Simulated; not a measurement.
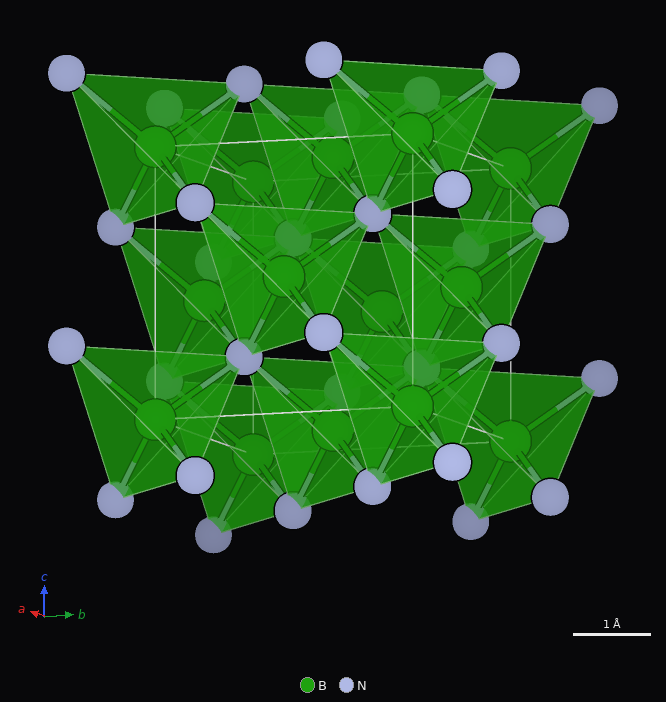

Fig. 1: The structure (polyhedral view of the cell of the calculation, seen at an oblique angle; polyhedra are completed across the faces of the cell).

# BN: single-point calculation

The run: single-point calculation of BN (F-43m, 8 atoms in the cell). Method and program: DFT, r2SCAN, plane waves, PAW, no spin polarisation.

The structure derives from a Materials Project entry.

The input
```yaml
crystal:
  lattice:
    - [3.6096275109, 0.0, 0.0]
    - [0.0, -3.6096275109, 0.0]
    - [0.0, 0.0, -3.6096275109]
  atoms:
    - { symbol: B, position: [0.0, 0.0, 0.0] }
    - { symbol: B, position: [0.5, 0.5, 0.0] }
    - { symbol: B, position: [0.5, 0.0, 0.5] }
    - { symbol: B, position: [0.0, 0.5, 0.5] }
    - { symbol: "N", position: [0.75, 0.75, 0.75] }
    - { symbol: "N", position: [0.25, 0.25, 0.75] }
    - { symbol: "N", position: [0.25, 0.75, 0.25] }
    - { symbol: "N", position: [0.75, 0.25, 0.25] }
basis:
  ecutwfc: 500
kpoints:
  mp_grid: { grid: [6, 6, 6] }
hamiltonian:
  xc: r2scan
scf:
  occupations: { method: gaussian, width: 0.05 }
  lower_state_search: "off"
  initial_density: { chi_scale: 0.3 }
output:
  forces: true
  eigenvalues: true
  stress: true
```

Machine: 1 thread of Arm Neoverse V1, 24 GiB of memory available, shared host.

Launched with:
```bash
dft run input.yaml --threads 1 --pin off --max-ram 2560MiB --backend cpu --events-out ev --progress --plain --runs-dir out
```

What the program printed
```
Engine: dft, aarch64-unknown-linux-gnu
Pseudopotentials: kind: paw
Pseudopotential: B, paw, valence charge 3, recommended cutoff 500 eV (meta_gga), B.paw
Pseudopotential: N, paw, valence charge 5, recommended cutoff 500 eV (meta_gga), N.paw
Functional definition: r2SCAN
  parameter k0 = 0.174
  parameter k1 = 0.065
  parameter a1 = 4.9479
  exchange = r2scan_x(k0 = k0, k1 = k1, a1 = a1)
  correlation = r2scan_c
Crystal: 8 atoms, lattice volume = 47.031 Å³
Basis set: ecut = 500 eV, 1213 PW (Γ), exchange–correlation on 108×108×108 points (64 copies of the dense FFT grid, shifted against one another)
Bands: 24, of which v1, the nominal top of the filled ones, is band 16 counted from 1 (15 counted from 0)
Symmetry: 96 space group operations
Space group: F-43m (ITA 216), of the structure as read, at distance tolerance 3.6e-5 Å
k-points: 20 of 216 (time reversal used)
Non-local potential: B, projectors of the file, l = 0: 2, l = 1: 2, l = 2: 1
Non-local potential: N, projectors of the file, l = 0: 2, l = 1: 2, l = 2: 1
PAW form: soft (Blöchl's): semilocal exchange-correlation on the pseudo side does not see the compensation charge
PAW frozen core: B, regenerated for the run's functional (the file was generated under x = pbe(κ = 0.804, μ = 0.2195149727645171), c = pbe(β = 0.06672455060314922))
PAW frozen core: N, regenerated for the run's functional (the file was generated under x = pbe(κ = 0.804, μ = 0.2195149727645171), c = pbe(β = 0.06672455060314922))
PAW one-centre angular grid: B, 302 points (default); XC on 160 Gauss nodes
PAW one-centre angular grid: N, 302 points (default); XC on 160 Gauss nodes
Initial density: superposition of atomic densities (chi_scale 0.3, normalization cell, long waves kept (reshape's long-wave potential 0.00 eV rms))
Initial wavefunctions: pseudopotential atomic-orbital guess
Functional: x = r2scan, c = r2scan; τ floored in thin density (d = 2e-4 eV/Å³)
SCF iter   1: F=-2175.303393 eV  HF=-2175.861441 eV  |F-HF|=5.58e-1  |Δ(HF+E_count)|=         —  Δρ=1.12e-1  dr2=4.22e0  dr2_τ=1.67e0  ethr=3.10e-3  ⟨swp⟩=6.2  Hψ=2368  notcnv=0  defer=1
preconditioner: auto → Resta (q_TF=auto, 2.559 Å⁻¹)  ε∞=3.5  [insulator: Δε(μ)=5.398 eV  Ē_g=19.191 eV  σ=0.050 eV  W_gap=1.00  n_scr=18 (ndim 8)  ℏωp=30.6 eV  f_vac=0.000  D(μ)=0.00/eV (n_scr^D=0)  ε∞_Penn≈3.5]
SCF iter   2: F=-2175.954114 eV  HF=-2175.898708 eV  |F-HF|=5.54e-2  |Δ(HF+E_count)|=   3.73e-2  Δρ=6.19e-2  dr2=1.14e0  dr2_τ=6.66e-2  ethr=3.10e-3  ⟨swp⟩=2.0  Hψ=1120  notcnv=0  defer=69
SCF iter   3: F=-2176.011970 eV  HF=-2176.031446 eV  |F-HF|=1.95e-2  |Δ(HF+E_count)|=   1.33e-1  Δρ=1.33e-2  dr2=7.38e-2  dr2_τ=1.63e-2  ethr=3.10e-3  ⟨swp⟩=3.0  Hψ=831  notcnv=0  defer=29
automatic band count: iteration 3 solves 22 bands in place of 24: the levels show a gap, and the empty bands left out lie too high to hold charge; the band table lists the bands solved (type scf.n_extra_bands for more)
SCF iter   4: F=-2176.026369 eV  HF=-2176.025585 eV  |F-HF|=7.84e-4  |Δ(HF+E_count)|=   5.86e-3  Δρ=2.17e-3  dr2=8.44e-4  dr2_τ=1.57e-4  ethr=2.31e-4  ⟨swp⟩=2.2  Hψ=879  notcnv=0  defer=29
SCF iter   5: F=-2176.026470 eV  HF=-2176.026463 eV  |F-HF|=6.97e-6  |Δ(HF+E_count)|=   8.78e-4  Δρ=2.27e-4  dr2=1.02e-5  dr2_τ=1.54e-6  ethr=2.64e-6  ⟨swp⟩=2.6  Hψ=811  notcnv=0  defer=29
SCF iter   6: F=-2176.026473 eV  HF=-2176.026472 eV  |F-HF|=5.97e-8  |Δ(HF+E_count)|=   9.07e-6  Δρ=2.75e-5  dr2=1.80e-7  dr2_τ=2.30e-8  ethr=3.19e-8  ⟨swp⟩=2.8  Hψ=806  notcnv=0  defer=29
SCF iter   7: F=-2176.026473 eV  HF=-2176.026473 eV  |F-HF|=1.63e-9  |Δ(HF+E_count)|=   7.78e-8  Δρ=3.01e-6  dr2=2.69e-9  dr2_τ=1.74e-10  ethr=3.13e-10  ⟨swp⟩=9.2  Hψ=2218  notcnv=0
SCF 1 converged in 7 iterations: F = -2176.026473 eV  dr2 = 2.69e-9
  greatest PAW one-centre occupation: 0.797 electrons in one spin orbital (limit 2), on the N atom at site 7 (counted from 0), in its partial waves of l = 0
```

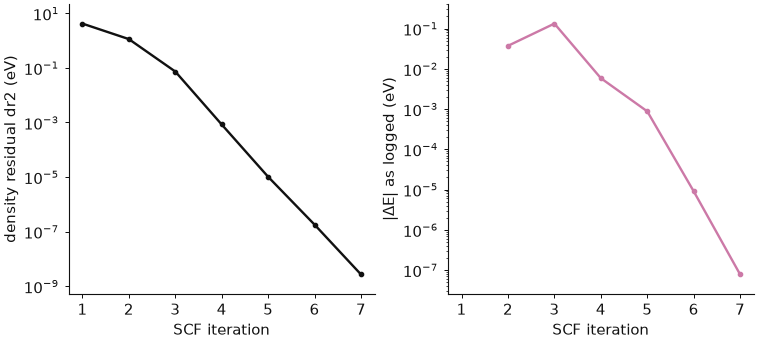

Fig. 2: Convergence of the self-consistent field: density residual dr2 and size of the energy change against the SCF iteration. The residual falls at every step.

```
SCF converged after 7 iterations
Free energy (F): -2176.026473 eV
Harris-Foulkes:  -2176.026473 eV  (|F-HF|=1.63e-9)
Internal energy: -2176.026473 eV  (E = F + TS)
E sigma→0 (E₀):  -2176.026473 eV
Fermi energy:    13.582325 eV
--- Per-component energies (eV) ---
  E_band       = 89.324815
  E_kinetic    = 744.683019
  E_local      = -699.078276  (includes V_loc(G=0)·N_el)
  E_nonlocal   = 223.548502
  E_hartree    = 198.082265
  E_xc         = -369.469241
  E_vxc        = -511.367522  (∫ρ·V_xc dr)
  E_paw        = -837.928540  (= ΣΔE_a)
  E_vpaw       = -92.628021  (= ΣTr[D̂ρ^β])
  E_aug_tail   = 0.000070  (compensation charges beyond the density's cutoff)
  E_vtau       = 28.002308  (kinetic-family band-sum trace: ∫τ·v_τ [+ j·A + Jᵃ·Aᵃ] dr)
  E_ewald      = -1435.672245
  E_core_change = -0.192027  (= ΣΔE_core)
  E_smearing   = -0.000000  (= −TS)
  E_closure    = 0.000000  (closes the sum)
  Σ components = -2176.026473   (vs F -2176.026473, Δ=0.00e0)
--- Forces (eV/Å), atoms counted from 1 ---
  atom   1  B      0.00000000     0.00000000     0.00000000
  atom   2  B      0.00000000     0.00000000    -0.00000000
  atom   3  B      0.00000000     0.00000000    -0.00000000
  atom   4  B      0.00000000     0.00000000     0.00000000
  atom   5  N     -0.00000000    -0.00000000    -0.00000000
  atom   6  N     -0.00000000    -0.00000000    -0.00000000
  atom   7  N      0.00000000    -0.00000000    -0.00000000
  atom   8  N      0.00000000    -0.00000000     0.00000000
  max |Σ_I F_I| component: 1.20e-15 eV/Å
--- Stress (GPa, compression-positive) ---
        0.036115      -0.000000       0.000000
       -0.000000       0.036115       0.000000
        0.000000       0.000000       0.036115
  P = ⅓ Tr σ = 0.0361 GPa (0.361 kbar)
--- Band table (eV; the first three rows and the last of 20) ---
  k-point 0: bands = ["-10.2591", "-4.5211", "-4.5211", "-4.5211", "1.7340", "1.7340", "1.7340", "5.9668", "5.9668", "5.9668", "5.9668", "5.9668", "5.9668", "11.0809", "11.0809", "11.0809", "16.0838", "16.0838", "16.0838", "20.6681", "20.6681", "20.6681"]
  k-point 1: bands = ["-10.0252", "-5.2940", "-4.4517", "-4.4517", "1.9308", "1.9308", "2.6850", "5.5173", "5.5173", "5.5628", "5.5628", "6.1995", "6.1995", "10.4506", "10.5148", "10.5148", "16.4416", "17.1070", "17.1070", "20.3098", "21.2085", "21.4429"]
  k-point 2: bands = ["-9.3340", "-6.7886", "-4.3050", "-4.3050", "2.4904", "2.4904", "4.6235", "4.6235", "4.6797", "4.7322", "4.7322", "6.8805", "6.8805", "8.8866", "9.2663", "9.2663", "17.3839", "19.5262", "19.5262", "19.5508", "22.0661", "23.3008"]
  k-point 19: bands = ["-5.9453", "-5.9453", "-5.9453", "-5.9453", "-0.0371", "-0.0371", "-0.0371", "-0.0371", "9.0595", "9.0595", "9.0595", "9.0595", "9.0595", "9.0595", "9.0595", "9.0595", "21.9134", "21.9134", "21.9134", "21.9134", "22.6134", "22.6134"]
```

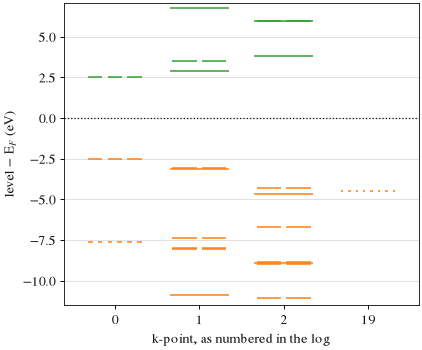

Fig. 3: Kohn–Sham levels near the Fermi level (dotted) at the few k-points that the log prints; levels within 0.02 eV of each other stand side by side. Among these points the highest filled and lowest empty levels are 5.00 eV apart, which is the gap on the mesh.

Results in brief

| quantity | value |
| --- | --- |
| outcome | converged |
| space group (tolerance 0.01 Å) | F-43m (216) |
| electrons treated | 32 |
| free energy | −2176.0265 eV |
| Fermi energy | 13.582 eV |
| gap on the k-point mesh | 5.00 eV |
| pressure | 0.04 GPa |
| largest force (length of the vector) | under 0.001 eV/Å |
| wall time | 6.2 s |
| peak memory | 0.36 GiB |

Settings chosen away from the usual ones: scf.lower_state_search set to off; scf.initial_density.chi_scale set to 0.3.
